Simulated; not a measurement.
# Sb3Se: from a guess to a relaxed structure, part 2 of 3

Aim: relax a trial structure of Sb3Se and see where it ends.

DFT PBE, scalar-relativistic, plane waves, PAW.

**3. A loose first relaxation**

Changes to input.yaml since step 2:

```diff
@@ -23 +23,6 @@
   eigenvalues: true
+relax:
+  adjacent_minimum: "off"
+  f_tol: 0.04
+  max_steps: 70
+  cell: { stress_tol: 0.4 }
```

The run is started by

```console
$ dft run input.yaml --threads 1 --pin off --max-ram 2560MiB --backend cpu --events-out ev --progress --plain --runs-dir out
```

The log of the run:

```text
Warning: RAYON_NUM_THREADS=1 ignored (pool sized by the plan → 1); use --threads N
Engine: dft, aarch64-unknown-linux-gnu
Pseudopotentials: kind: paw
Pseudopotential: Sb, paw, valence charge 15, recommended cutoff 420 eV (normal), Sb.paw
Pseudopotential: Se, paw, valence charge 16, recommended cutoff 420 eV (normal), Se.paw
Functional definition: PBE
  parameter kappa = 0.804
  parameter beta = 0.06672455060314922
  exchange = pbe_x(kappa = kappa, mu = beta*pi^2/3)
  correlation = pbe_c(beta = beta)
Crystal: 4 atoms, lattice volume = 133.055 Å³
Basis set: ecut = 420 eV, 2559 PW (Γ), exchange–correlation on 90×90×90 points (8 copies of the dense FFT grid, shifted against one another)
Bands: 37, of which v1, the nominal top of the filled ones, is band 31 counted from 1 (30 counted from 0)
Symmetry: 16 space group operations
Space group: I4/mmm (ITA 139), of the structure as read, at distance tolerance 5.1e-5 Å
k-points: 13 of 64
Non-local potential: Sb, projectors of the file, l = 0: 2, l = 1: 2, l = 2: 2, l = 3: 2
Non-local potential: Se, projectors of the file, l = 0: 2, l = 1: 2, l = 2: 3, l = 3: 1
PAW form: soft (Blöchl's): semilocal exchange-correlation on the pseudo side does not see the compensation charge
PAW one-centre angular grid: Sb, 590 points (default); XC on 64 Gauss nodes
PAW one-centre angular grid: Se, 590 points (default); XC on 64 Gauss nodes
Initial density: superposition of atomic densities (neutral atoms: chi_scale 0, normalization atom), corrected by the library's trained network
Initial wavefunctions: pseudopotential atomic-orbital guess
Functional: x = pbe(κ = 0.804, μ = 0.2195149727645171), c = pbe(β = 0.06672455060314922)
SCF iter   1: F=—  HF=-24920.485488 eV  |F-HF|=—  |Δ(HF+E_count)|=         —  Δρ=2.03e-3  dr2=1.32e-2  ethr=1.77e-3  ⟨swp⟩=8.7  Hψ=2019  notcnv=0
preconditioner: auto → Resta (q_TF=auto, 2.396 Å⁻¹)  ε∞=5.3  [insulator: Δε(μ)=0.098 eV  Ē_g=7.084 eV  σ=0.100 eV  W_gap=0.51  n_scr=34 (ndim 8)  ℏωp=14.8 eV  f_vac=0.000  D(μ)=3.09/eV (n_scr^D=14)  ε∞_Penn≈5.3]
SCF iter   2: F=—  HF=-24920.481621 eV  |F-HF|=—  |Δ(HF+E_count)|=   3.87e-3  Δρ=1.10e-3  dr2=3.83e-3  ethr=2.16e-5  ⟨swp⟩=2.8  Hψ=920  notcnv=0
preconditioner: auto → Kerker (q_TF=auto, 2.396 Å⁻¹)  [metal: Δε(μ)=0.095 eV  Ē_g=7.082 eV  σ=0.100 eV  W_gap=0.49  n_scr=34 (ndim 8)  ℏωp=14.8 eV  f_vac=0.000  D(μ)=3.21/eV (n_scr^D=14)]
SCF iter   3: F=—  HF=-24920.481338 eV  |F-HF|=—  |Δ(HF+E_count)|=   2.83e-4  Δρ=2.79e-4  dr2=1.12e-4  ethr=6.27e-6  ⟨swp⟩=2.2  Hψ=566  notcnv=0
SCF iter   4: F=—  HF=-24920.481314 eV  |F-HF|=—  |Δ(HF+E_count)|=   2.47e-5  Δρ=1.30e-4  dr2=2.31e-5  ethr=1.83e-7  ⟨swp⟩=2.0  Hψ=793  notcnv=0
SCF iter   5: F=—  HF=-24920.481365 eV  |F-HF|=—  |Δ(HF+E_count)|=   5.11e-5  Δρ=4.96e-5  dr2=3.64e-6  ethr=3.79e-8  ⟨swp⟩=2.0  Hψ=802  notcnv=0
SCF iter   6: F=—  HF=-24920.481364 eV  |F-HF|=—  |Δ(HF+E_count)|=   8.71e-7  Δρ=2.27e-5  dr2=7.05e-7  ethr=5.97e-9  ⟨swp⟩=2.0  Hψ=861  notcnv=0
SCF iter   7: F=-24920.481363 eV  HF=-24920.481363 eV  |F-HF|=2.71e-8  |Δ(HF+E_count)|=   3.63e-7  Δρ=8.02e-6  dr2=7.26e-8  ethr=1.64e-10  ⟨swp⟩=7.7  Hψ=2286  notcnv=0
SCF 1 converged in 7 iterations: F = -24920.481363 eV  dr2 = 7.26e-8
relax step   1: F+E_penalty+E_count = -24920.48136343 eV  Δ(F+E_penalty+E_count) = +0.000e0 eV  max|allowed force component| = 5.204e-18 eV/Å  Δτ_max = 0.0000 Å  P = -8.727 GPa  Ω = 133.055 Å³  (7 SCF iters, dr2 threshold 1.00e-7 eV, accepted)
Crystal: 4 atoms, lattice volume = 119.563 Å³
Basis set: ecut = 420 eV, 2375 PW (Γ), exchange–correlation on 90×90×90 points (8 copies of the dense FFT grid, shifted against one another)
Initial density: handed on by an earlier stage of this run
Initial wavefunctions: those handed on with the density
iter 1 solved again at ethr=1.21e-4 eV; its pass at ethr=3.10e-3 eV (dr2=7.39e-2 eV) is discarded
SCF iter   1: F=—  HF=-24921.204315 eV  |F-HF|=—  |Δ(HF+E_count)|=         —  Δρ=4.22e-3  dr2=7.16e-2  ethr=1.21e-4  ⟨swp⟩=1.0  Hψ=2354  notcnv=0
preconditioner: auto → Kerker (q_TF=auto, 2.439 Å⁻¹)  [metal: Δε(μ)=0.018 eV  Ē_g=7.515 eV  σ=0.100 eV  W_gap=0.10  n_scr=26 (ndim 8)  ℏωp=15.6 eV  f_vac=0.000  D(μ)=3.99/eV (n_scr^D=34)]
SCF iter   2: F=—  HF=-24921.196980 eV  |F-HF|=—  |Δ(HF+E_count)|=   7.34e-3  Δρ=2.51e-3  dr2=2.74e-2  ethr=1.17e-4  ⟨swp⟩=1.0  Hψ=481  notcnv=0
SCF iter   3: F=—  HF=-24921.192305 eV  |F-HF|=—  |Δ(HF+E_count)|=   4.67e-3  Δρ=4.42e-4  dr2=6.23e-4  ethr=4.49e-5  ⟨swp⟩=1.7  Hψ=494  notcnv=0
SCF iter   4: F=—  HF=-24921.192144 eV  |F-HF|=—  |Δ(HF+E_count)|=   1.60e-4  Δρ=2.77e-4  dr2=1.00e-4  ethr=1.02e-6  ⟨swp⟩=2.1  Hψ=878  notcnv=0
SCF iter   5: F=—  HF=-24921.192174 eV  |F-HF|=—  |Δ(HF+E_count)|=   2.93e-5  Δρ=6.32e-5  dr2=6.80e-6  ethr=1.64e-7  ⟨swp⟩=2.0  Hψ=842  notcnv=0
SCF iter   6: F=—  HF=-24921.192173 eV  |F-HF|=—  |Δ(HF+E_count)|=   6.31e-7  Δρ=2.23e-5  dr2=6.25e-7  ethr=1.11e-8  ⟨swp⟩=2.0  Hψ=823  notcnv=0
SCF iter   7: F=-24921.192173 eV  HF=-24921.192173 eV  |F-HF|=1.57e-8  |Δ(HF+E_count)|=   1.52e-7  Δρ=4.65e-6  dr2=4.43e-8  ethr=6.56e-10  ⟨swp⟩=6.6  Hψ=2123  notcnv=0
SCF 2 converged in 7 iterations: F = -24921.192173 eV  dr2 = 4.43e-8
relax step   2: F+E_penalty+E_count = -24921.19217315 eV  Δ(F+E_penalty+E_count) = -7.108e-1 eV  max|allowed force component| = 6.939e-18 eV/Å  Δτ_max = 0.0000 Å  P = -6.619 GPa  Ω = 119.563 Å³  energy of the carried Pulay correction = +1.977e-3 eV  (7 SCF iters, dr2 threshold 4.00e-7 eV, accepted)
Crystal: 4 atoms, lattice volume = 110.129 Å³
Basis set: ecut = 420 eV, 2135 PW (Γ), exchange–correlation on 90×90×90 points (8 copies of the dense FFT grid, shifted against one another)
iter 1 solved again at ethr=6.74e-5 eV; its pass at ethr=3.10e-3 eV (dr2=4.11e-2 eV) is discarded
SCF iter   1: F=—  HF=-24921.642700 eV  |F-HF|=—  |Δ(HF+E_count)|=         —  Δρ=3.45e-3  dr2=3.92e-2  ethr=6.74e-5  ⟨swp⟩=2.1  Hψ=2506  notcnv=0
preconditioner: auto → Kerker (q_TF=auto, 2.472 Å⁻¹)  [metal: Δε(μ)=0.103 eV  Ē_g=7.897 eV  σ=0.100 eV  W_gap=0.46  n_scr=26 (ndim 8)  ℏωp=16.2 eV  f_vac=0.000  D(μ)=1.73/eV (n_scr^D=10)]
SCF iter   2: F=—  HF=-24921.637091 eV  |F-HF|=—  |Δ(HF+E_count)|=   5.61e-3  Δρ=1.61e-3  dr2=7.91e-3  ethr=6.43e-5  ⟨swp⟩=1.2  Hψ=487  notcnv=0
SCF iter   3: F=—  HF=-24921.635643 eV  |F-HF|=—  |Δ(HF+E_count)|=   1.45e-3  Δρ=6.92e-4  dr2=1.16e-3  ethr=1.30e-5  ⟨swp⟩=2.1  Hψ=720  notcnv=0
SCF iter   4: F=—  HF=-24921.635381 eV  |F-HF|=—  |Δ(HF+E_count)|=   2.62e-4  Δρ=3.44e-4  dr2=1.42e-4  ethr=1.91e-6  ⟨swp⟩=2.0  Hψ=867  notcnv=0
SCF iter   5: F=—  HF=-24921.635428 eV  |F-HF|=—  |Δ(HF+E_count)|=   4.73e-5  Δρ=8.16e-5  dr2=8.46e-6  ethr=2.33e-7  ⟨swp⟩=2.3  Hψ=689  notcnv=0
SCF iter   6: F=—  HF=-24921.635428 eV  |F-HF|=—  |Δ(HF+E_count)|=   1.94e-7  Δρ=1.89e-5  dr2=4.50e-7  ethr=1.39e-8  ⟨swp⟩=2.0  Hψ=877  notcnv=0
SCF iter   7: F=-24921.635428 eV  HF=-24921.635428 eV  |F-HF|=2.80e-8  |Δ(HF+E_count)|=   3.08e-7  Δρ=5.75e-6  dr2=3.35e-8  ethr=6.56e-10  ⟨swp⟩=6.0  Hψ=2055  notcnv=0
SCF 3 converged in 7 iterations: F = -24921.635428 eV  dr2 = 3.35e-8
relax step   3: F+E_penalty+E_count = -24921.63542796 eV  Δ(F+E_penalty+E_count) = -4.433e-1 eV  max|allowed force component| = 1.735e-17 eV/Å  Δτ_max = 0.0000 Å  P = -3.888 GPa  Ω = 110.129 Å³  energy of the carried Pulay correction = +3.488e-3 eV  (7 SCF iters, dr2 threshold 4.00e-7 eV, accepted)
Crystal: 4 atoms, lattice volume = 103.750 Å³
Basis set: ecut = 420 eV, 1973 PW (Γ), exchange–correlation on 90×90×90 points (8 copies of the dense FFT grid, shifted against one another)
iter 1 solved again at ethr=2.93e-5 eV; its pass at ethr=3.10e-3 eV (dr2=1.78e-2 eV) is discarded
SCF iter   1: F=—  HF=-24921.885305 eV  |F-HF|=—  |Δ(HF+E_count)|=         —  Δρ=2.34e-3  dr2=1.65e-2  ethr=2.93e-5  ⟨swp⟩=2.0  Hψ=2827  notcnv=0
preconditioner: auto → Resta (q_TF=auto, 2.497 Å⁻¹)  ε∞=5.2  [insulator: Δε(μ)=0.117 eV  Ē_g=8.200 eV  σ=0.100 eV  W_gap=0.54  n_scr=26 (ndim 8)  ℏωp=16.7 eV  f_vac=0.000  D(μ)=1.10/eV (n_scr^D=0)  ε∞_Penn≈5.2]
SCF iter   2: F=—  HF=-24921.882969 eV  |F-HF|=—  |Δ(HF+E_count)|=   2.34e-3  Δρ=1.34e-3  dr2=5.44e-3  ethr=2.71e-5  ⟨swp⟩=1.0  Hψ=481  notcnv=0
SCF iter   3: F=—  HF=-24921.881924 eV  |F-HF|=—  |Δ(HF+E_count)|=   1.05e-3  Δρ=1.67e-4  dr2=2.46e-5  ethr=8.92e-6  ⟨swp⟩=2.0  Hψ=564  notcnv=0
SCF iter   4: F=—  HF=-24921.881975 eV  |F-HF|=—  |Δ(HF+E_count)|=   5.13e-5  Δρ=8.00e-5  dr2=7.02e-6  ethr=4.02e-8  ⟨swp⟩=2.1  Hψ=883  notcnv=0
SCF iter   5: F=—  HF=-24921.881974 eV  |F-HF|=—  |Δ(HF+E_count)|=   1.60e-6  Δρ=2.72e-5  dr2=7.30e-7  ethr=1.15e-8  ⟨swp⟩=2.0  Hψ=871  notcnv=0
SCF iter   6: F=-24921.881974 eV  HF=-24921.881974 eV  |F-HF|=6.52e-9  |Δ(HF+E_count)|=   2.67e-8  Δρ=6.24e-6  dr2=3.90e-8  ethr=6.56e-10  ⟨swp⟩=5.7  Hψ=1883  notcnv=0
SCF 4 converged in 6 iterations: F = -24921.881974 eV  dr2 = 3.90e-8
relax step   4: F+E_penalty+E_count = -24921.88197383 eV  Δ(F+E_penalty+E_count) = -2.465e-1 eV  max|allowed force component| = 2.602e-18 eV/Å  Δτ_max = 0.0000 Å  P = -0.724 GPa  Ω = 103.750 Å³  energy of the carried Pulay correction = +4.574e-3 eV  (6 SCF iters, dr2 threshold 4.00e-7 eV, accepted)
Crystal: 4 atoms, lattice volume = 103.008 Å³
Basis set: ecut = 420 eV, 2021 PW (Γ), exchange–correlation on 90×90×90 points (8 copies of the dense FFT grid, shifted against one another)
iter 1 solved again at ethr=2.24e-5 eV; its pass at ethr=3.10e-3 eV (dr2=1.37e-2 eV) is discarded
SCF iter   1: F=—  HF=-24921.984695 eV  |F-HF|=—  |Δ(HF+E_count)|=         —  Δρ=2.75e-3  dr2=1.37e-2  ethr=2.24e-5  ⟨swp⟩=2.0  Hψ=2926  notcnv=0
preconditioner: auto → Kerker (q_TF=auto, 2.500 Å⁻¹)  [metal: Δε(μ)=0.023 eV  Ē_g=8.248 eV  σ=0.100 eV  W_gap=0.13  n_scr=26 (ndim 8)  ℏωp=16.8 eV  f_vac=0.000  D(μ)=1.74/eV (n_scr^D=14)]
SCF iter   2: F=—  HF=-24921.982560 eV  |F-HF|=—  |Δ(HF+E_count)|=   2.14e-3  Δρ=1.44e-3  dr2=3.45e-3  ethr=2.24e-5  ⟨swp⟩=1.2  Hψ=494  notcnv=0
SCF iter   3: F=—  HF=-24921.982068 eV  |F-HF|=—  |Δ(HF+E_count)|=   4.91e-4  Δρ=4.12e-4  dr2=2.39e-4  ethr=5.65e-6  ⟨swp⟩=2.2  Hψ=871  notcnv=0
SCF iter   4: F=—  HF=-24921.982043 eV  |F-HF|=—  |Δ(HF+E_count)|=   2.49e-5  Δρ=2.05e-4  dr2=4.60e-5  ethr=3.91e-7  ⟨swp⟩=2.0  Hψ=879  notcnv=0
SCF iter   5: F=—  HF=-24921.982048 eV  |F-HF|=—  |Δ(HF+E_count)|=   4.84e-6  Δρ=4.26e-5  dr2=2.18e-6  ethr=7.54e-8  ⟨swp⟩=2.0  Hψ=539  notcnv=0
SCF iter   6: F=-24921.982048 eV  HF=-24921.982048 eV  |F-HF|=4.15e-8  |Δ(HF+E_count)|=   2.16e-7  Δρ=1.12e-5  dr2=1.47e-7  ethr=6.56e-10  ⟨swp⟩=6.6  Hψ=2206  notcnv=0
SCF 5 converged in 6 iterations: F = -24921.982048 eV  dr2 = 1.47e-7
relax step   5: F+E_penalty+E_count = -24921.98204843 eV  Δ(F+E_penalty+E_count) = -1.001e-1 eV  max|allowed force component| = 2.602e-18 eV/Å  Δτ_max = 0.0000 Å  P = -0.246 GPa  Ω = 103.008 Å³  energy of the carried Pulay correction = +4.692e-3 eV  (6 SCF iters, dr2 threshold 4.00e-7 eV, accepted)
Crystal: 4 atoms, lattice volume = 102.618 Å³
Basis set: ecut = 420 eV, 2005 PW (Γ), exchange–correlation on 90×90×90 points (8 copies of the dense FFT grid, shifted against one another)
iter 1 solved again at ethr=3.32e-7 eV; its pass at ethr=3.10e-3 eV (dr2=2.03e-4 eV) is discarded
SCF iter   1: F=—  HF=-24921.982837 eV  |F-HF|=—  |Δ(HF+E_count)|=         —  Δρ=3.58e-4  dr2=1.46e-4  ethr=3.32e-7  ⟨swp⟩=3.0  Hψ=2622  notcnv=0
preconditioner: auto → Kerker (q_TF=auto, 2.502 Å⁻¹)  [metal: Δε(μ)=0.013 eV  Ē_g=8.258 eV  σ=0.100 eV  W_gap=0.07  n_scr=26 (ndim 8)  ℏωp=16.8 eV  f_vac=0.000  D(μ)=1.97/eV (n_scr^D=14)]
SCF iter   2: F=—  HF=-24921.982815 eV  |F-HF|=—  |Δ(HF+E_count)|=   2.26e-5  Δρ=1.99e-4  dr2=4.66e-5  ethr=2.40e-7  ⟨swp⟩=1.0  Hψ=481  notcnv=0
SCF iter   3: F=—  HF=-24921.982806 eV  |F-HF|=—  |Δ(HF+E_count)|=   8.96e-6  Δρ=2.92e-5  dr2=1.31e-6  ethr=7.63e-8  ⟨swp⟩=2.2  Hψ=858  notcnv=0
SCF iter   4: F=—  HF=-24921.982805 eV  |F-HF|=—  |Δ(HF+E_count)|=   4.43e-7  Δρ=1.92e-5  dr2=4.27e-7  ethr=6.56e-10  ⟨swp⟩=6.8  Hψ=2343  notcnv=0
SCF iter   5: F=-24921.982805 eV  HF=-24921.982805 eV  |F-HF|=1.79e-8  |Δ(HF+E_count)|=   5.41e-8  Δρ=6.46e-6  dr2=6.05e-8  ethr=6.56e-10  ⟨swp⟩=4.1  Hψ=1650  notcnv=0
SCF 6 converged in 5 iterations: F = -24921.982805 eV  dr2 = 6.05e-8
relax step   6: F+E_penalty+E_count = -24921.98280503 eV  Δ(F+E_penalty+E_count) = -7.566e-4 eV  max|allowed force component| = 7.156e-18 eV/Å  Δτ_max = 0.0000 Å  P = +0.007 GPa  Ω = 102.618 Å³  energy of the carried Pulay correction = +4.760e-3 eV  (5 SCF iters, dr2 threshold 4.00e-7 eV, accepted)
Basis set: ecut = 420 eV, 2005 PW (Γ), exchange–correlation on 72×72×72 points (8 copies of the dense FFT grid, shifted against one another)
Initial wavefunctions: pseudopotential atomic-orbital guess (no wavefunctions were taken with the density)
iter 1 solved again at ethr=3.22e-7 eV; its pass at ethr=3.10e-3 eV (dr2=1.96e-4 eV) is discarded
SCF iter   1: F=—  HF=-24921.979471 eV  |F-HF|=—  |Δ(HF+E_count)|=         —  Δρ=1.56e-4  dr2=2.67e-6  ethr=3.22e-7  ⟨swp⟩=3.0  Hψ=3082  notcnv=0
preconditioner: auto → Kerker (q_TF=auto, 2.502 Å⁻¹)  [metal: Δε(μ)=0.012 eV  Ē_g=8.258 eV  σ=0.100 eV  W_gap=0.07  n_scr=26 (ndim 8)  ℏωp=16.8 eV  f_vac=0.000  D(μ)=1.96/eV (n_scr^D=14)]
SCF iter   2: F=—  HF=-24921.979477 eV  |F-HF|=—  |Δ(HF+E_count)|=   5.53e-6  Δρ=8.43e-5  dr2=9.51e-7  ethr=4.38e-9  ⟨swp⟩=2.1  Hψ=880  notcnv=0
SCF iter   3: F=—  HF=-24921.979480 eV  |F-HF|=—  |Δ(HF+E_count)|=   3.56e-6  Δρ=1.60e-5  dr2=4.95e-8  ethr=1.56e-9  ⟨swp⟩=3.0  Hψ=815  notcnv=0
SCF iter   4: F=—  HF=-24921.979481 eV  |F-HF|=—  |Δ(HF+E_count)|=   1.29e-7  Δρ=3.06e-6  dr2=8.45e-9  ethr=8.11e-11  ⟨swp⟩=2.0  Hψ=880  notcnv=0
SCF iter   5: F=-24921.979481 eV  HF=-24921.979481 eV  |F-HF|=3.93e-10  |Δ(HF+E_count)|=  2.58e-10  Δρ=6.49e-7  dr2=6.69e-10  ethr=4.20e-12  ⟨swp⟩=5.6  Hψ=1654  notcnv=0
SCF 7 converged in 5 iterations: F = -24921.979481 eV  dr2 = 6.69e-10
relax step   7: F+E_penalty+E_count = -24921.97948054 eV  Δ(F+E_penalty+E_count) = +3.324e-3 eV  max|allowed force component| = 3.469e-18 eV/Å  Δτ_max = 0.0000 Å  P = -0.001 GPa  Ω = 102.618 Å³  stress off target by 6.45e-2 GPa  SCF on the basis re-selected at this cell (its energy is not comparable with the rows above)  (5 SCF iters)
basis re-selected at this cell: Δ(F+E_penalty+E_count) = +3.324e-3 eV, ΔP = -0.008 GPa vs the last step (what re-selecting the basis moved, of the pressure what is left beyond the Pulay correction that the steps carried, after the strain that the cell walked since its last selection, with what the two solves' SCF thresholds leave and, on support functions, any second-order correction that the steps lacked; it is no measure of the basis error at this ecutwfc). The dense FFT grid was sized anew with the basis: this SCF ran on 36×36×36 points, the steps before it on 45×45×45, so part of this shift can come from that change (see relax.cell in the input reference). This SCF's stress stands 6.45e-2 GPa from its target on what of the cell is left free (relax.cell.stress_tol is 4.00e-1 GPa) and its largest allowed force component is 3.47e-18 eV/Å (relax.f_tol is 4.00e-2 eV/Å): within both
SCF converged after 5 iterations
Free energy (F): -24921.979481 eV
Harris-Foulkes:  -24921.979481 eV  (|F-HF|=3.93e-10)
Internal energy: -24921.969683 eV  (E = F + TS)
E sigma→0 (E₀):  -24921.974582 eV
Entropy (-TS):   -0.009797 eV (-2.449 meV/atom)
Fermi energy:    11.234724 eV
--- Per-component energies (eV) ---
  E_band       = -785.929418
  E_kinetic    = 736.301813
  E_local      = -6497.280350  (includes V_loc(G=0)·N_el)
  E_nonlocal   = 488.829885
  E_hartree    = 3065.959924
  E_xc         = -519.308694
  E_vxc        = -386.530528  (∫ρ·V_xc dr)
  E_paw        = -15634.358111  (= ΣΔE_a)
  E_vpaw       = -1259.167558  (= ΣTr[D̂ρ^β])
  E_aug_tail   = -0.000594  (compensation charges beyond the density's cutoff)
  E_ewald      = -6562.113556
  E_smearing   = -0.009797  (= −TS)
  E_closure    = 0.000000  (closes the sum)
  Σ components = -24921.979481   (vs F -24921.979481, Δ=0.00e0)
--- Forces (eV/Å), atoms counted from 1 ---
  atom   1  Sb     0.00000000    -0.00000000     0.00000000
  atom   2  Sb    -0.00000000    -0.00000000     0.00000000
  atom   3  Sb    -0.00000000     0.00000000    -0.00000000
  atom   4  Se    -0.00000000     0.00000000     0.00000000
  max |Σ_I F_I| component: 2.60e-18 eV/Å
--- Stress (GPa, compression-positive) ---
        0.030949       0.000000       0.000000
        0.000000       0.030949       0.000000
        0.000000      -0.000000      -0.064523
  P = ⅓ Tr σ = -0.0009 GPa (-0.009 kbar)
--- Band table (eV; the first three rows and the last of 13) ---
  k-point 0: bands = ["-36.4829", "-36.4826", "-36.4776", "-36.4776", "-36.4761", "-18.2053", "-18.2048", "-18.1892", "-18.1892", "-18.1892", "-18.1811", "-18.1811", "-18.1804", "-18.1668", "-18.1657", "-17.8032", "-17.8016", "-17.8003", "-17.8003", "-17.7979", "-2.6334", "0.9048", "3.5288", "5.3405", "7.9937", "7.9937", "8.0165", "8.5717", "8.5717", "8.6094", "9.1184", "9.2031", "9.2031", "14.5645", "14.6107", "15.9721", "15.9954"]
  k-point 1: bands = ["-36.4829", "-36.4826", "-36.4776", "-36.4776", "-36.4761", "-18.2035", "-18.1923", "-18.1904", "-18.1904", "-18.1902", "-18.1807", "-18.1802", "-18.1798", "-18.1772", "-18.1667", "-17.8026", "-17.8023", "-17.8013", "-17.7989", "-17.7984", "-2.1781", "0.7189", "2.9011", "3.7134", "6.2669", "6.2702", "8.6928", "9.5366", "9.6253", "10.0466", "10.4965", "11.6638", "11.6791", "13.5994", "14.5085", "14.5700", "15.1848"]
  k-point 2: bands = ["-36.4829", "-36.4826", "-36.4776", "-36.4776", "-36.4761", "-18.2020", "-18.1917", "-18.1916", "-18.1896", "-18.1895", "-18.1828", "-18.1822", "-18.1789", "-18.1754", "-18.1669", "-17.8051", "-17.8032", "-17.7999", "-17.7992", "-17.7965", "-1.5658", "0.9321", "1.7806", "2.4517", "5.5608", "5.5631", "10.2492", "10.4912", "10.8864", "10.9571", "12.1547", "12.2548", "12.4849", "13.3002", "14.8816", "14.9029", "16.9801"]
  k-point 12: bands = ["-36.4829", "-36.4826", "-36.4776", "-36.4776", "-36.4761", "-18.2024", "-18.1917", "-18.1909", "-18.1902", "-18.1902", "-18.1823", "-18.1823", "-18.1801", "-18.1749", "-18.1661", "-17.8079", "-17.8037", "-17.7993", "-17.7963", "-17.7963", "-1.5730", "0.9000", "1.7870", "2.4878", "5.5750", "5.5750", "10.2798", "10.5516", "10.9336", "10.9336", "12.2274", "12.2274", "12.4636", "13.2331", "14.8122", "14.8122", "16.9832"]
--- Relaxed structure (6 steps of the walk, 6 accepted, 1 SCFs on fresh bases) ---
  F+E_penalty+E_count = -24921.97948054 eV   max|allowed force component| = 3.469e-18 eV/Å   (the final SCF, on the basis selected at the relaxed cell)
  cell:  # Å, volume = 102.6181 Å³
    - [-2.6222828151535107, 2.6222828151535107, 3.7308267837943854]
    - [2.6222828151535107, -2.6222828151535107, 3.7308267837943854]
    - [2.6222828151535107, 2.6222828151535107, -3.7308267837943854]
  atoms:
    - { symbol: Sb, position: [0.7499999999999999, 0.25, 0.5] }
    - { symbol: Sb, position: [0.25, 0.7499999999999999, 0.5] }
    - { symbol: Sb, position: [0.49999999999999994, 0.49999999999999994, -6.159669055760101e-35] }
    - { symbol: Se, position: [1.4628733751248272e-35, -8.749016525469944e-35, -7.125066038303183e-35] }
```

Wall time 28 s (1 thread of Arm Neoverse V1, shared host); peak memory 0.43 GiB.

Step by step:

| step | energy from step 1 (eV/cell) | largest force component (eV/Å) | pressure (GPa) | volume (Å³) |
| --- | --- | --- | --- | --- |
| 1 | 0.0000 | 0.0000 | -8.73 | 133.06 |
| 2 | -0.7108 | 0.0000 | -6.62 | 119.56 |
| 3 | -1.1541 | 0.0000 | -3.89 | 110.13 |
| 4 | -1.4006 | 0.0000 | -0.72 | 103.75 |
| 5 | -1.5007 | 0.0000 | -0.25 | 103.01 |
| 6 | -1.5014 | 0.0000 | 0.01 | 102.62 |
| 7 | -1.4981 | 0.0000 | 0.00 | 102.62 |

Step 1 is the start. Step 7 repeats the geometry before it on a plane-wave basis chosen anew for that cell, so its energy need not be comparable with the rows above.

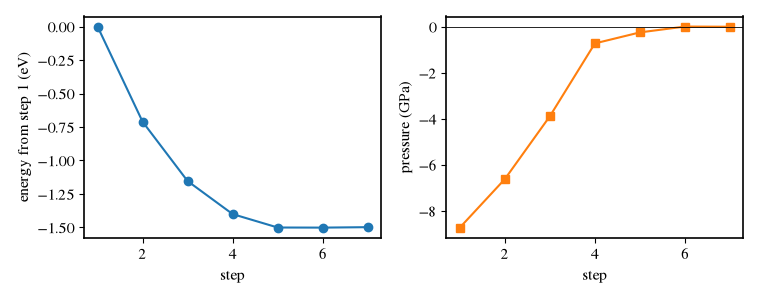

Energy and pressure along the relaxation.

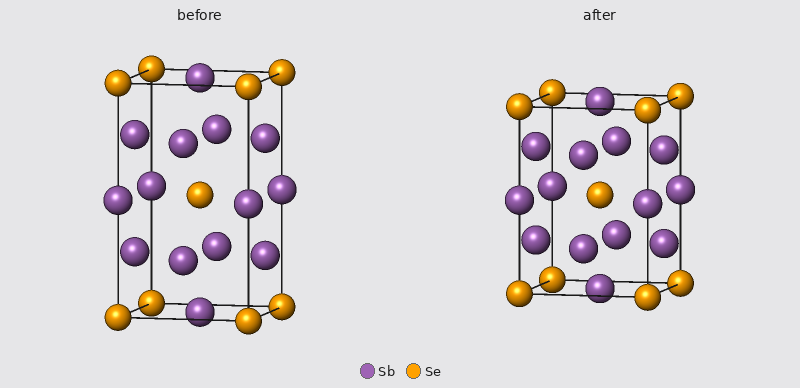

The structure before (left) and after (right) the relaxation, drawn at the same scale.

Lengths and angles in the start's conventional setting:

|  | before | after | change |
| --- | --- | --- | --- |
| a (Å) | 5.337 | 5.245 | -1.7 % |
| b (Å) | 5.337 | 5.245 | -1.7 % |
| c (Å) | 9.341 | 7.462 | -20.1 % |
| volume (Å³/atom) | 33.26 | 25.65 | -22.9 % |
| shortest distance (Å) | 3.546 | 3.218 | -9.3 % |
| space group (0.01 Å) | I4/mmm | I4/mmm | same |

The run keeps the 16 symmetry operations of the start, so it could not have lowered the symmetry.

(Part 2 of 3 ends here.)
